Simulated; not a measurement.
**Quasi-harmonic thermodynamics of Mg3Sb2 (P-3m1)**

Wanted: α(T), C_P(T) and B(T) of Mg3Sb2 in the quasi-harmonic approximation.

Method: DFT PBE, scalar-relativistic, plane waves, PAW; PAW set soft_1, in the first sound run; inputs show where later runs differ.

The database entry behind the starting cell differs from later determinations by our own check (about 0.5 % long), so it need not match the best structure at ambient conditions.

### Step 1. Set-up

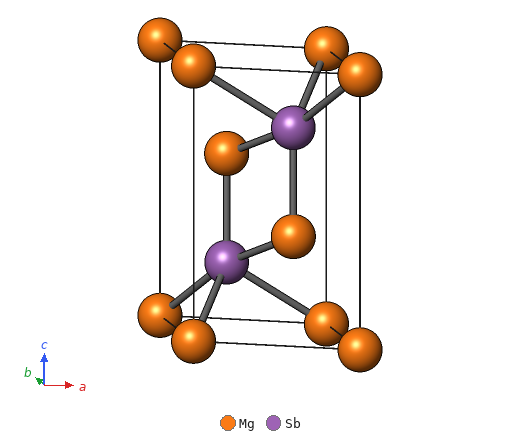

The starting structure, seen slightly off an axis (magnesium orange, antimony purple). Bonds to atoms that aren't drawn are left out. Some periodic images of atoms are drawn too.

Coordinates:

```cif
data_structure
_symmetry_space_group_name_H-M 'P-3m1'
_symmetry_Int_Tables_number 164
_cell_length_a 4.5820
_cell_length_b 4.5820
_cell_length_c 7.2440
_cell_angle_alpha 90.000
_cell_angle_beta 90.000
_cell_angle_gamma 120.000
_cell_volume 131.71
loop_
_atom_site_label
_atom_site_type_symbol
_atom_site_symmetry_multiplicity
_atom_site_Wyckoff_symbol
_atom_site_fract_x
_atom_site_fract_y
_atom_site_fract_z
_atom_site_occupancy
Mg1 Mg 2 d 0.33333 0.66667 0.63000 1
Mg2 Mg 1 a 0.00000 0.00000 0.00000 1
Sb1 Sb 2 d 0.33333 0.66667 0.23500 1
```

### Step 2. Probe on a coarse mesh

A cheap single point shows whether the cell is a metal or an insulator and how far it is from rest; that sets the k-mesh and the occupations of what follows.

input.yaml reads:

```yaml
crystal:
  lattice:
    - [4.582, 0.0, 0.0]
    - [-2.291, 3.9681284001, 0.0]
    - [0.0, 0.0, 7.244]
  atoms:
    - { symbol: Mg, position: [0.3333333333, 0.6666666667, 0.63] }
    - { symbol: Mg, position: [0.6666666667, 0.3333333333, 0.37] }
    - { symbol: Mg, position: [0.0, 0.0, 0.0] }
    - { symbol: Sb, position: [0.3333333333, 0.6666666667, 0.235] }
    - { symbol: Sb, position: [0.6666666667, 0.3333333333, 0.765] }
kpoints:
  mp_grid: { grid: [6, 6, 4] }
hamiltonian:
  xc: pbe
  pseudopotentials: { kind: paw, paw: { folder: soft_1 } }
scf:
  occupations: { method: gaussian, width: 0.1 }
  lower_state_search: "off"
output:
  forces: true
  stress: true
  eigenvalues: true
```

Started as:

```
> dft run input.yaml --threads 8 --pin off --max-ram 16384MiB --backend cpu --events-out ev --progress --plain --runs-dir out
```

Numbers of over 12 decimals in the logs are rounded to 6 here.

Log:

```text
Engine: dft, aarch64-unknown-linux-gnu
Pseudopotentials: kind: paw
Pseudopotential: Mg, paw, valence charge 10, recommended cutoff 420 eV (normal), soft_1/Mg.paw
Pseudopotential: Sb, paw, valence charge 15, recommended cutoff 420 eV (normal), soft_1/Sb.paw
Functional definition: PBE
  parameter kappa = 0.804
  parameter beta = 0.066725
  exchange = pbe_x(kappa = kappa, mu = beta*pi^2/3)
  correlation = pbe_c(beta = beta)
Crystal: 5 atoms, lattice volume = 131.710 Å³
Basis set: ecut = 420 eV, 2599 PW (Γ), exchange–correlation on 64×64×100 points (8 copies of the dense FFT grid, shifted against one another)
Bands: 36, of which v1, the nominal top of the filled ones, is band 30 counted from 1 (29 counted from 0)
Symmetry: 12 space group operations
Space group: P-3m1 (ITA 164), of the structure as read, at distance tolerance 5.1e-5 Å
k-points: 24 of 144
Non-local potential: Mg, projectors of the file, l = 0: 3, l = 1: 2, l = 2: 1
Non-local potential: Sb, projectors of the file, l = 0: 2, l = 1: 2, l = 2: 2, l = 3: 1
PAW form: soft (Blöchl's): semilocal exchange-correlation on the pseudo side does not see the compensation charge
PAW one-centre angular grid: Mg, 110 points (default); XC on 64 Gauss nodes
PAW one-centre angular grid: Sb, 590 points (default); XC on 64 Gauss nodes
Initial density: superposition of atomic densities (chi_scale 0.1, normalization cell, long waves kept (reshape's long-wave potential 0.05 eV rms))
Initial wavefunctions: pseudopotential atomic-orbital guess
Functional: x = pbe(κ = 0.804, μ = 0.219515), c = pbe(β = 0.066725)
SCF iter   1: F=—  HF=-18742.524532 eV  |F-HF|=—  |Δ(HF+E_count)|=         —  Δρ=2.91e-2  dr2=1.35e0  ethr=3.10e-3  ⟨swp⟩=8.1  Hψ=4022  notcnv=0
preconditioner: auto → Resta (q_TF=auto, 2.393 Å⁻¹)  ε∞=4.3  [insulator: Δε(μ)=0.226 eV  Ē_g=7.153 eV  σ=0.100 eV  W_gap=0.88  n_scr=34 (ndim 8)  ℏωp=12.9 eV  f_vac=0.003  D(μ)=0.06/eV (n_scr^D=0)  ε∞_Penn≈4.3]
SCF iter   2: F=—  HF=-18742.340596 eV  |F-HF|=—  |Δ(HF+E_count)|=   1.84e-1  Δρ=1.48e-2  dr2=2.53e-1  ethr=2.24e-3  ⟨swp⟩=4.0  Hψ=1796  notcnv=0  defer=34
SCF iter   3: F=—  HF=-18742.386567 eV  |F-HF|=—  |Δ(HF+E_count)|=   4.60e-2  Δρ=4.77e-3  dr2=3.26e-2  ethr=4.22e-4  ⟨swp⟩=2.2  Hψ=1069  notcnv=0  defer=34
SCF iter   4: F=—  HF=-18742.394772 eV  |F-HF|=—  |Δ(HF+E_count)|=   8.21e-3  Δρ=7.04e-4  dr2=8.61e-4  ethr=5.44e-5  ⟨swp⟩=2.0  Hψ=1004  notcnv=0  defer=34
SCF iter   5: F=—  HF=-18742.395378 eV  |F-HF|=—  |Δ(HF+E_count)|=   6.05e-4  Δρ=1.99e-4  dr2=9.08e-5  ethr=1.43e-6  ⟨swp⟩=2.5  Hψ=1438  notcnv=0  defer=10
automatic band count: iteration 5 solves 35 bands in place of 36: the levels show a gap, and the empty bands left out lie too high to hold charge; the band table lists the bands solved (type scf.n_extra_bands for more)
SCF iter   6: F=—  HF=-18742.395418 eV  |F-HF|=—  |Δ(HF+E_count)|=   3.98e-5  Δρ=7.12e-5  dr2=1.37e-5  ethr=1.51e-7  ⟨swp⟩=2.0  Hψ=1498  notcnv=0  defer=10
SCF iter   7: F=—  HF=-18742.395436 eV  |F-HF|=—  |Δ(HF+E_count)|=   1.85e-5  Δρ=1.92e-5  dr2=8.29e-7  ethr=2.28e-8  ⟨swp⟩=2.0  Hψ=1023  notcnv=0  defer=10
SCF iter   8: F=-18742.395437 eV  HF=-18742.395437 eV  |F-HF|=7.26e-9  |Δ(HF+E_count)|=   1.06e-6  Δρ=4.90e-6  dr2=3.80e-8  ethr=1.67e-10  ⟨swp⟩=9.0  Hψ=3910  notcnv=0
SCF 1 converged in 8 iterations: F = -18742.395437 eV  dr2 = 3.80e-8
  greatest PAW one-centre occupation: 1.000 electrons in one spin orbital (limit 2), on the Mg atom at site 1 (counted from 0), in its partial waves of l = 0
SCF converged after 8 iterations
Free energy (F): -18742.395437 eV
Harris-Foulkes:  -18742.395437 eV  (|F-HF|=7.26e-9)
Internal energy: -18742.395301 eV  (E = F + TS)
E sigma→0 (E₀):  -18742.395369 eV
Entropy (-TS):   -0.000136 eV (-0.027 meV/atom)
Fermi energy:    7.400612 eV
--- Per-component energies (eV) ---
  E_band       = -1428.839332
  E_kinetic    = 538.311261
  E_local      = -8595.922083  (includes V_loc(G=0)·N_el)
  E_nonlocal   = 1368.873605
  E_hartree    = 3201.181061
  E_xc         = -275.729305
  E_vxc        = -282.623420  (∫ρ·V_xc dr)
  E_paw        = -9998.679424  (= ΣΔE_a)
  E_vpaw       = -859.826160  (= ΣTr[D̂ρ^β])
  E_aug_tail   = -0.000191  (compensation charges beyond the density's cutoff)
  E_ewald      = -4980.430225
  E_smearing   = -0.000136  (= −TS)
  E_closure    = 0.000000  (closes the sum)
  Σ components = -18742.395437   (vs F -18742.395437, Δ=0.00e0)
--- Forces (eV/Å), atoms counted from 1 ---
  atom   1  Mg    -0.00000000    -0.00000000     0.15363074
  atom   2  Mg    -0.00000000     0.00000000    -0.15363074
  atom   3  Mg     0.00000000    -0.00000000     0.00000000
  atom   4  Sb    -0.00000000     0.00000000    -0.47634778
  atom   5  Sb     0.00000000    -0.00000000     0.47634778
  max |Σ_I F_I| component: 5.55e-17 eV/Å
--- Stress (GPa, compression-positive) ---
        0.688530       0.000000      -0.000000
        0.000000       0.688530       0.000000
       -0.000000       0.000000       1.326053
  P = ⅓ Tr σ = 0.9010 GPa (9.010 kbar)
--- Band table (eV; the first three rows and the last of 24) ---
  k-point 0: bands = [... 26 lower, 6.2381, 6.9517, 6.9517, 7.2663, 8.4347, 8.6131, 10.4246, 10.4246, ... 1 higher]
  k-point 1: bands = [... 26 lower, 6.3291, 6.3291, 6.8503, 6.8503, 8.7646, 9.2372, 10.2158, 10.2158, ... 1 higher]
  k-point 2: bands = [... 26 lower, 6.4998, 6.4998, 6.6674, 6.6674, 9.1431, 9.2273, 10.1129, 10.1129, ... 1 higher]
  k-point 23: bands = [... 26 lower, 3.4650, 3.9739, 6.3283, 6.3283, 9.2207, 9.2207, 9.7588, 9.9284, ... 1 higher]
```

Elapsed: 0.87 s, on 8 threads of Arm Neoverse V2, shared host; peak memory 0.52 GiB; 5.6 s of CPU time.

This step gave:

| Item | Value |
| --- | --- |
| pressure | 0.9010 GPa |
| volume per atom | 26.34 Å³/atom |
| gap on the k-mesh | 0.2890 eV |

Force by atom:

| atom | x (eV/Å) | y (eV/Å) | z (eV/Å) | size |
| --- | --- | --- | --- | --- |
| Mg1 | 0.000 | 0.000 | 0.154 | 0.154 |
| Mg2 | 0.000 | 0.000 | -0.154 | 0.154 |
| Mg3 | 0.000 | 0.000 | 0.000 | 0.000 |
| Sb4 | 0.000 | 0.000 | -0.476 | 0.476 |
| Sb5 | 0.000 | 0.000 | 0.476 | 0.476 |

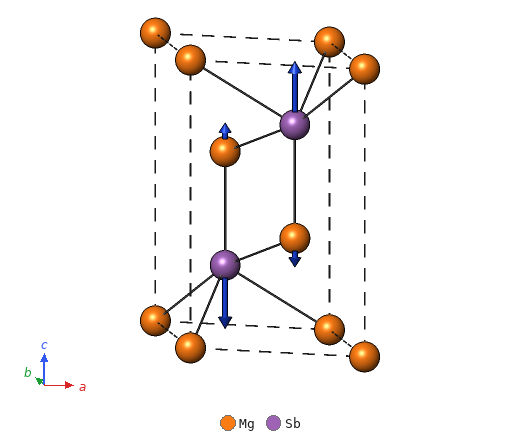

Force as arrows, the longest 0.476 eV/Å. Bonds to atoms that aren't drawn are left out. Some periodic images of atoms are drawn too.

The start is under 0.90 GPa at this level and looks like an insulator or semiconductor on this mesh.

### Step 3. Finding the static equilibrium

The vibrations must be taken about the equilibrium of this functional, not about the starting cell, so the structure is relaxed.

input.yaml, the sections that differ from step 2:

```yaml
kpoints:
  mp_grid: { grid: [9, 9, 6] }
scf:
  occupations: { method: gaussian, width: 0.01 }
  lower_state_search: "off"
relax:
  adjacent_minimum: "off"
  f_tol: 0.005
  max_steps: 80
  cell: { stress_tol: 0.05 }
# crystal, hamiltonian, output: as in step 2
```

Log:

```text
[...]
Crystal: 5 atoms, lattice volume = 131.710 Å³
Basis set: ecut = 420 eV, 2599 PW (Γ), exchange–correlation on 64×64×100 points (8 copies of the dense FFT grid, shifted against one another)
Bands: 36, of which v1, the nominal top of the filled ones, is band 30 counted from 1 (29 counted from 0)
Symmetry: 12 space group operations
[...]
k-points: 62 of 486
[...]
SCF iter   1: F=—  HF=-18742.537979 eV  |F-HF|=—  |Δ(HF+E_count)|=         —  Δρ=2.91e-2  dr2=1.34e0  ethr=3.10e-3  ⟨swp⟩=8.2  Hψ=10645  notcnv=0
[...]
SCF iter   8: F=-18742.407754 eV  HF=-18742.407754 eV  |F-HF|=1.88e-8  |Δ(HF+E_count)|=   1.03e-6  Δρ=4.13e-6  dr2=2.62e-8  ethr=1.67e-10  ⟨swp⟩=11.8  Hψ=10980  notcnv=0
SCF 1 converged in 8 iterations: F = -18742.407754 eV  dr2 = 2.62e-8
[...]
relax step   1: F+E_penalty+E_count = -18742.40775418 eV  Δ(F+E_penalty+E_count) = +0.000e0 eV  max|allowed force component| = 4.783e-1 eV/Å  Δτ_max = 0.0000 Å  P = +0.902 GPa  Ω = 131.710 Å³  (8 SCF iters, dr2 threshold 1.00e-7 eV, accepted)
Crystal: 5 atoms, lattice volume = 133.590 Å³
Basis set: ecut = 420 eV, 2659 PW (Γ), exchange–correlation on 64×64×100 points (8 copies of the dense FFT grid, shifted against one another)
[...]
iter 1 solved again at ethr=4.31e-5 eV; its pass at ethr=3.10e-3 eV (dr2=2.59e-2 eV) is discarded
[...]
SCF iter   6: F=-18742.418468 eV  HF=-18742.418467 eV  |F-HF|=1.99e-7  |Δ(HF+E_count)|=   1.33e-6  Δρ=9.15e-6  dr2=2.09e-7  ethr=8.33e-10  ⟨swp⟩=7.1  Hψ=10680  notcnv=0
SCF 2 converged in 6 iterations: F = -18742.418468 eV  dr2 = 2.09e-7
relax step   2: F+E_penalty+E_count = -18742.41846753 eV  Δ(F+E_penalty+E_count) = -1.071e-2 eV  max|allowed force component| = 3.684e-1 eV/Å  Δτ_max = 0.1296 Å  P = -0.456 GPa  Ω = 133.590 Å³  energy of the carried Pulay correction = -1.050e-4 eV  (6 SCF iters, dr2 threshold 5.00e-7 eV, accepted)
Crystal: 5 atoms, lattice volume = 133.148 Å³
Basis set: ecut = 420 eV, 2647 PW (Γ), exchange–correlation on 64×64×100 points (8 copies of the dense FFT grid, shifted against one another)
[...]
SCF iter   5: F=-18742.444656 eV  HF=-18742.444656 eV  |F-HF|=3.44e-7  |Δ(HF+E_count)|=   2.00e-6  Δρ=1.26e-5  dr2=3.81e-7  ethr=8.33e-10  ⟨swp⟩=5.2  Hψ=10814  notcnv=0
SCF 3 converged in 5 iterations: F = -18742.444656 eV  dr2 = 3.81e-7
relax step   3: F+E_penalty+E_count = -18742.44465634 eV  Δ(F+E_penalty+E_count) = -2.619e-2 eV  max|allowed force component| = 2.870e-2 eV/Å  Δτ_max = 0.0584 Å  P = -0.063 GPa  Ω = 133.148 Å³  energy of the carried Pulay correction = -8.042e-5 eV  (5 SCF iters, dr2 threshold 5.00e-7 eV, accepted)
[...]
relax step   4: F+E_penalty+E_count = -18742.44483384 eV  Δ(F+E_penalty+E_count) = -1.775e-4 eV  max|allowed force component| = 3.979e-3 eV/Å  Δτ_max = 0.0044 Å  P = +0.020 GPa  Ω = 132.950 Å³  energy of the carried Pulay correction = -6.940e-5 eV  (5 SCF iters, dr2 threshold 5.15e-8 eV, accepted)
[...]
SCF iter   6: F=-18742.444905 eV  HF=-18742.444905 eV  |F-HF|=7.28e-12  |Δ(HF+E_count)|=  7.28e-12  Δρ=4.53e-8  dr2=7.72e-12  ethr=1.00e-12  ⟨swp⟩=4.0  Hψ=7237  notcnv=0
SCF 5 converged in 6 iterations: F = -18742.444905 eV  dr2 = 7.72e-12
relax step   5: F+E_penalty+E_count = -18742.44490463 eV  Δ(F+E_penalty+E_count) = -7.079e-5 eV  max|allowed force component| = 3.969e-3 eV/Å  Δτ_max = 0.0000 Å  P = +0.019 GPa  Ω = 132.950 Å³  stress off target by 2.60e-2 GPa  SCF on the basis re-selected at this cell (its energy is not comparable with the rows above)  (6 SCF iters)
basis re-selected at this cell: Δ(F+E_penalty+E_count) = -7.079e-5 eV, ΔP = -0.000 GPa vs the last step (what re-selecting the basis moved, of the pressure what is left beyond the Pulay correction that the steps carried, after the strain that the cell walked since its last selection, with what the two solves' SCF thresholds leave and, on support functions, any second-order correction that the steps lacked; it is no m [...]
SCF converged after 6 iterations
Free energy (F): -18742.444905 eV
[...]
Internal energy: -18742.444905 eV  (E = F + TS)
E sigma→0 (E₀):  -18742.444905 eV
Fermi energy:    7.305334 eV
[...]
--- Forces (eV/Å), atoms counted from 1 ---
  atom   1  Mg    -0.00000000     0.00000000     0.00395618
  atom   2  Mg     0.00000000    -0.00000000    -0.00395618
  atom   3  Mg    -0.00000000     0.00000000     0.00000000
  atom   4  Sb     0.00000000     0.00000000     0.00396881
  atom   5  Sb    -0.00000000     0.00000000    -0.00396881
  max |Σ_I F_I| component: 4.63e-18 eV/Å
--- Stress (GPa, compression-positive) ---
        0.025964       0.000000       0.000000
        0.000000       0.025964       0.000000
        0.000000       0.000000       0.006445
  P = ⅓ Tr σ = 0.0195 GPa (0.195 kbar)
--- Band table (eV; the first three rows and the last of 62) ---
  k-point 0: bands = [... 26 lower, 6.1774, 6.8655, 6.8655, 7.2468, 8.2718, 8.4517, 10.3080, 10.3080, ... 2 higher]
  k-point 1: bands = [... 26 lower, 6.2199, 6.4694, 6.8184, 6.8184, 8.5214, 8.8441, 10.1738, 10.1738, ... 2 higher]
  k-point 2: bands = [... 26 lower, 6.3390, 6.3390, 6.6888, 6.6888, 8.7354, 9.2064, 10.0122, 10.0122, ... 2 higher]
  k-point 61: bands = [... 26 lower, 3.3094, 3.9943, 6.2784, 6.2784, 9.0090, 9.0090, 9.7644, 9.7902, ... 2 higher]
--- Relaxed structure (4 steps of the walk, 4 accepted, 1 SCFs on fresh bases) ---
  F+E_penalty+E_count = -18742.44490463 eV   max|allowed force component| = 3.969e-3 eV/Å   (the final SCF, on the basis selected at the relaxed cell)
  cell:  # Å, volume = 132.9498 Å³
    - [4.594136, 0.0, 3.956132707515693e-18]
    - [-2.297068, 3.978638, -1.978066353757847e-18]
    - [6.254523206763247e-18, 0, 7.273602]
  atoms:
    - { symbol: Mg, position: [0.333333, 0.666667, 0.631987] }
    - { symbol: Mg, position: [0.666667, 0.333333, 0.368013] }
    - { symbol: Mg, position: [0, 0, -7.663052351084737e-19] }
    - { symbol: Sb, position: [0.333333, 0.666667, 0.225619] }
    - { symbol: Sb, position: [0.666667, 0.333333, 0.774381] }
```

Run time: 9.6 s. Hardware: 8 threads; peak memory 0.66 GiB; 71 s of CPU time.

Relaxation path:

| step | energy less that of the first step (eV) | largest force component (eV/Å) | pressure (GPa) | volume (Å³) |
| --- | --- | --- | --- | --- |
| 1 | 0.0000 | 0.4783 | 0.90 | 131.71 |
| 2 | -0.0107 | 0.3684 | -0.46 | 133.59 |
| 3 | -0.0369 | 0.0287 | -0.06 | 133.15 |
| 4 | -0.0371 | 0.0040 | 0.02 | 132.95 |
| 5* | -0.0372 | 0.0040 | 0.02 | 132.95 |

Relaxation steps marked * repeat the geometry before them on a plane-wave basis chosen anew for their cell, so energy and pressure can jump there.

Forces are held to the 12 operations that the run works with; a distortion that breaks them can't arise in this run.

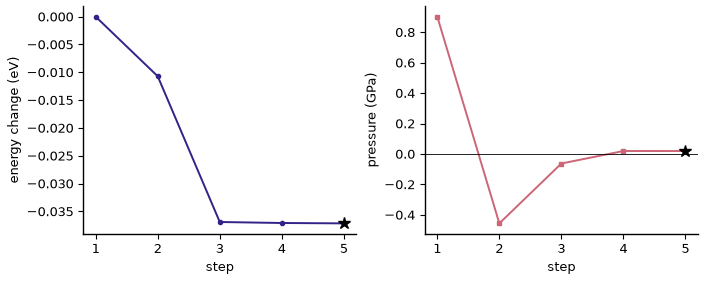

Energy and pressure along the relaxation. Stars mark steps on a basis chosen anew.

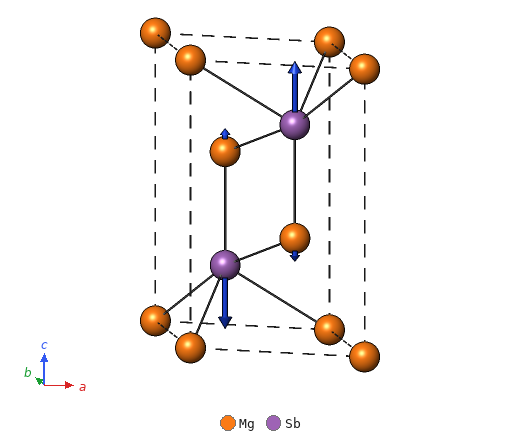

Displacements in the relaxation, exaggerated, measured against the changing cell; the longest in the cell stands for 0.07 Å. Bonds to atoms that aren't drawn are left out. Some periodic images of atoms are drawn too.

| conventional cell, symmetrised | before | after | change |
| --- | --- | --- | --- |
| a (Å) | 4.582 | 4.594 | +0.3 % |
| b (Å) | 4.582 | 4.594 | +0.3 % |
| c (Å) | 7.244 | 7.274 | +0.4 % |
| volume (Å³/atom) | 26.34 | 26.59 | +0.9 % |

The atoms that moved most (Å, as changes of fractional coordinates times the final cell):

| atom | dx | dy | dz | length |
| --- | --- | --- | --- | --- |
| Sb5 | 0.000 | 0.000 | 0.068 | 0.068 |
| Sb4 | 0.000 | 0.000 | -0.068 | 0.068 |
| Mg1 | 0.000 | 0.000 | 0.014 | 0.014 |
| Mg2 | 0.000 | 0.000 | -0.014 | 0.014 |

The relaxed structure:

```xyz
5
Lattice="4.5941 0.0000 0.0000 -2.2971 3.9786 0.0000 0.0000 0.0000 7.2736" Properties=species:S:1:pos:R:3 pbc="T T T"
Mg    0.0000    2.6524    4.5968
Mg    2.2971    1.3262    2.6768
Mg    0.0000    0.0000    0.0000
Sb    0.0000    2.6524    1.6411
Sb    2.2971    1.3262    5.6325
```

Numbers from this step:

```
pressure          : 0.01946 GPa
gap on the k-mesh : 0.1185 eV
volume per atom   : 26.59 Å³/atom
```

The relaxation ends with a largest force component of 0.0040 eV/Å and a pressure of 0.02 GPa.

### Step 4. Relaxing to small residual forces and stress

The relaxation is repeated with tighter thresholds on force and stress, since phonons are sensitive to what is left; a change of mesh or smearing in the input moves the cell too.

input.yaml, the sections that differ from step 3:

```yaml
crystal:
  lattice:
    - [4.5941355871, 0.0, 0.0]
    - [-2.2970677935, 3.9786381268, 0.0]
    - [0.0, 0.0, 7.2736021921]
  atoms:
    - { symbol: Mg, position: [0.3333333333, 0.6666666667, 0.6319872917] }
    - { symbol: Mg, position: [0.6666666667, 0.3333333333, 0.3680127083] }
    - { symbol: Mg, position: [0.0, 0.0, 0.0] }
    - { symbol: Sb, position: [0.3333333333, 0.6666666667, 0.2256187785] }
    - { symbol: Sb, position: [0.6666666667, 0.3333333333, 0.7743812215] }
kpoints:
  mp_grid: { grid: [10, 10, 6] }
relax:
  adjacent_minimum: "off"
  f_tol: 0.001
  max_steps: 60
  cell: { stress_tol: 0.01 }
# hamiltonian, scf, output: as in step 3
```

Log:

```text
[...]
Crystal: 5 atoms, lattice volume = 132.950 Å³
Basis set: ecut = 420 eV, 2647 PW (Γ), exchange–correlation on 64×64×100 points (8 copies of the dense FFT grid, shifted against one another)
Bands: 36, of which v1, the nominal top of the filled ones, is band 30 counted from 1 (29 counted from 0)
Symmetry: 12 space group operations
[...]
k-points: 72 of 600
[...]
cell:  # Å, volume = 133.0269 Å³
    - [4.595568, -2.8876418133525e-11, 0]
    - [-2.297784, 3.979878, 0]
    - [0, 0, 7.273283]
  atoms:
    - { symbol: Mg, position: [0.333333, 0.666667, 0.632187] }
    - { symbol: Mg, position: [0.666667, 0.333333, 0.367813] }
    - { symbol: Mg, position: [0, 0, 0] }
    - { symbol: Sb, position: [0.333333, 0.666667, 0.225741] }
    - { symbol: Sb, position: [0.666667, 0.333333, 0.774259] }
[key lines of the parts left out:]
SCF converged after 7 iterations
Free energy (F): -18742.445481 eV
Fermi energy:    7.296019 eV
P = ⅓ Tr σ = -0.0009 GPa (-0.009 kbar)
```

It took 8.7 s on 8 threads; peak memory 0.69 GiB.

Little changed from the start: no atom moved by 0.005 Å and no cell edge by 0.1 %.

Numbers from this step:

* pressure: -9.06e-4 GPa
* gap on the k-mesh: 0.1082 eV
* volume per atom: 26.61 Å³/atom

The residual pressure is -9.1e-4 GPa, small enough for phonons.

(Part 1 of 3 ends here.)

[Logs are printed without paths, hosts, clocks, repeated set-up lines and the standing remarks that a program may print on its own settings, such as how far it seeks lower states.]

[Hosts, paths, dates, database ids (printed as entryN), source tags and the programs' standing remarks are cut or masked in the printed files.]

[A step with changed settings may run another functional than the one named; its input shows which.]
